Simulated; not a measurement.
**OF (quartet): from Hartree-Fock to the top rungs, def2-QZVPP**

Aim: climb from Hartree-Fock through coupled cluster for OF (quartet) at one geometry and basis, and see what each rung misses.

Program: an electronic-structure code, Gaussian basis. Level of theory: def2-QZVPP, core rule «outside noble gas», up to 2 orbitals frozen. These are calculated values, not measurements.

The runs, in order: UHF; ROHF; CCSD(T) on UHF.

**1. What is computed**

The geometry is a PBE0/def2-TZVP stationary point (not a proven minimum).

2 atoms, charge 0, spin multiplicity 4.

Atoms are counted from 1 here; the program's logs count them from 0.

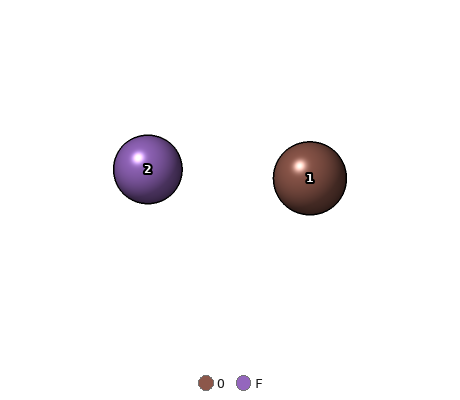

The structure; oxygen brown, fluorine purple; atoms are numbered from 1 in the order of the file.

Coordinates:

```xyz
2
FO
O     0.0000    0.0000    0.0000
F     0.0000    0.0000    1.7425
```

In the tables R marks a restricted open-shell determinant and U an unrestricted one; energies count from the table's Hartree-Fock row.

**2. UHF**

Input file in.yaml:

```yaml
crystal:
  periodic: [false, false, false]
  atoms:
    - {symbol: O, position_ang: [0.000000, 0.000000, 0.000000]}
    - {symbol: F, position_ang: [0.000000, 0.000000, 1.742500]}
basis:
  gaussian: {orbitals: "def2-QZVPP.json"}
magnetization: {spin_polarized: true, initial_magnetization: 3}
hamiltonian: {xc: hf}
output: {orbitals: {seedname: orbitals}}
```

Launch:

```console
dft run in.yaml --threads 1 --pin off --events-out ev --progress --plain --max-ram 2393MiB
```

Standard output:

```text
Functional definition: HF
  name "HF"
  cite "Fock, Z. Phys. 61, 126 (1930) doi:10.1007/BF01340294"
  parent pbe
  exchange = exact_x
  correlation = 0
481 factors; their error is unknown
mean field evaluation 1: about -4737.3828 eV, gradient 2.0e1 eV
mean field evaluation 2: about -4738.1733 eV, gradient 1.8e1 eV
mean field evaluation 4: about -4739.6847 eV, gradient 3.0e0 eV
mean field evaluation 8: about -4740.3268 eV, gradient 4.0e-1 eV
mean field evaluation 16: about -4737.4074 eV, gradient 2.0e1 eV
mean field evaluation 32: about -4739.6752 eV, gradient 3.5e0 eV
mean field evaluation 64: about -4739.8133 eV, gradient 1.2e-1 eV
mean field evaluation 96: about -4739.5039 eV, gradient 1.1e-3 eV
mean field -4740.35621514 eV, -174.2048777774 hartree, gradient 3.5e-5 eV, S^2 3.772199; 4 other end points of the search recorded, 0 dependent functions left out
reference -4740.35621514 eV, -174.2048777774 hartree; 10, 7 occupied and 104, 107 virtual orbitals, 481 factors
Total energy: -4740.35621514 eV, -174.2048777774 hartree
```

Wall time 3 s (1 thread of Arm Neoverse V2, shared host).

From the report: ⟨S²⟩ of the determinant 3.772 (pure quartet: 3.75).

**3. ROHF**

Changes to in.yaml since step 2:

```diff
@@ -7,3 +7,3 @@
   gaussian: {orbitals: "def2-QZVPP.json"}
-magnetization: {spin_polarized: true, initial_magnetization: 3}
+magnetization: {spin_polarized: false, initial_magnetization: 3}
 hamiltonian: {xc: hf}
```

The command is unchanged.

Standard output:

```text
Functional definition: HF
  name "HF"
  cite "Fock, Z. Phys. 61, 126 (1930) doi:10.1007/BF01340294"
  parent pbe
  exchange = exact_x
  correlation = 0
481 factors; their error is unknown
mean field evaluation 1: about -4735.4195 eV, gradient 3.4e1 eV
mean field evaluation 2: about -4673.6078 eV, gradient 1.5e2 eV
mean field evaluation 4: about -4737.5496 eV, gradient 2.4e1 eV
mean field evaluation 8: about -4739.7910 eV, gradient 2.0e0 eV
mean field evaluation 16: about -4739.9046 eV, gradient 5.4e-2 eV
mean field evaluation 32: about -4712.4805 eV, gradient 4.4e1 eV
mean field evaluation 64: about -4737.8525 eV, gradient 1.0e0 eV
mean field evaluation 96: about -4739.0358 eV, gradient 8.3e0 eV
mean field evaluation 128: about -4739.1617 eV, gradient 8.6e-4 eV
mean field -4739.92954292 eV, -174.1891978628 hartree, gradient 1.9e-5 eV, S^2 3.750000; 5 other end points of the search recorded, 0 dependent functions left out
reference -4739.92954292 eV, -174.1891978628 hartree; 10, 7 occupied and 104, 107 virtual orbitals, 481 factors
Total energy: -4739.92954292 eV, -174.1891978628 hartree
```

Wall time 2.9 s (1 thread of Arm Neoverse V2, shared host).

**4. CCSD(T) on UHF**

Input file in.yaml:

```yaml
crystal:
  periodic: [false, false, false]
  atoms:
    - {symbol: O, position_ang: [0.000000, 0.000000, 0.000000]}
    - {symbol: F, position_ang: [0.000000, 0.000000, 1.742500]}
basis:
  gaussian: {orbitals: "def2-QZVPP.json"}
magnetization: {spin_polarized: true, initial_magnetization: 3}
correlation: {method: ccsd_t, electrons: outside_noble_gas}
```

Launch:

```console
dft run in.yaml --threads 4 --pin off --events-out ev --progress --plain --max-ram 9574MiB
```

Standard output, shortened:

```text
Functional definition: HF
  name "HF"
  cite "Fock, Z. Phys. 61, 126 (1930) doi:10.1007/BF01340294"
  parent pbe
[...]
727 factors; integrals over basis functions are off by at most 1.3e-3 eV
[...]
mean field -4740.35629711 eV, -174.2048807899 hartree, gradient 2.1e-6 eV, S^2 3.772200; 16 other end points of the search recorded, 0 dependent functions left out
determinant -4740.35629711 eV, -174.2048807899 hartree, with singles and doubles -4752.28932030 eV, -174.6434113038 hartree
determinant -4739.81339669 eV, -174.1849295675 hartree, with singles and doubles -4751.56203191 eV, -174.6166839484 hartree
determinant -4739.50394355 eV, -174.1735573743 hartree, with singles and doubles -4750.81195456 eV, -174.5891191142 hartree
determinant -4739.39161670 eV, -174.1694294387 hartree, with singles and doubles -4750.58707706 eV, -174.5808550184 hartree
[...]
determinant -4739.39161670 eV, -174.1694294387 hartree, with singles and doubles -4750.49964408 eV, -174.5776419158 hartree
determinant -4738.77445799 eV, -174.1467492746 hartree, with singles and doubles -4751.91689363 eV, -174.6297248758 hartree
determinant -4740.35629711 eV, -174.2048807899 hartree, with singles and doubles -4752.27888000 eV, -174.6430276297 hartree
determinant -4738.77445799 eV, -174.1467492746 hartree, with singles and doubles -4752.02654591 eV, -174.6337545230 hartree
2 core orbitals not correlated: weight in the atoms' cores, before any rotation towards them, 1.000 or more for the frozen orbitals, at most 0.000 for the correlated occupied ones
reference -4740.35629711 eV, -174.2048807899 hartree; 8, 5 occupied and 104, 107 virtual orbitals, 727 factors
second order -11.01318297 eV of doubles, -0.00000000 eV of singles
cycle   1  -11.92257965 eV  change    3.2e-6 eV  update   2.0e-6
perturbative correction -0.44651009 eV, -0.0164089431 hartree
Total energy: -4752.72538685 eV, -174.6594364538 hartree
```

Run time: 35 s. Hardware: 4 threads of Arm Neoverse V2, shared host; peak memory 1 GiB.

From the report: ⟨S²⟩ of the determinant 3.772 (pure quartet: 3.75); correlation -12.3691 eV; T1 0.053; largest double amplitude 0.10.

**5. The ladder**

No level here is safe as a reference; UCCSD(T) serves as a yardstick only. Rows without a time are mean-field rows or come out of runs for another level: lower rungs of the coupled-cluster runs, or the Hartree-Fock search.

```
  method  energy from the lowest ROHF (kcal/mol)  from UCCSD(T) (kcal/mol)  time
     ROHF                                   0.00                   +295.08      
     UHF                                  -9.84                   +285.24      
    UMP2                                -263.81                    +31.27      
   UCCSD                                -284.78                    +10.30      
UCCSD(T)                                -295.08                         0  35 s
```

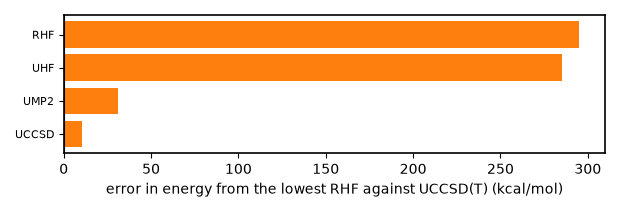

Error of each method against UCCSD(T).

**6. What came out**

| quantity | value |
| --- | --- |
| UCCSD(T) from the ROHF energy | -12.7958 eV |
| UMP2 from UCCSD(T) | +31.27 kcal/mol |
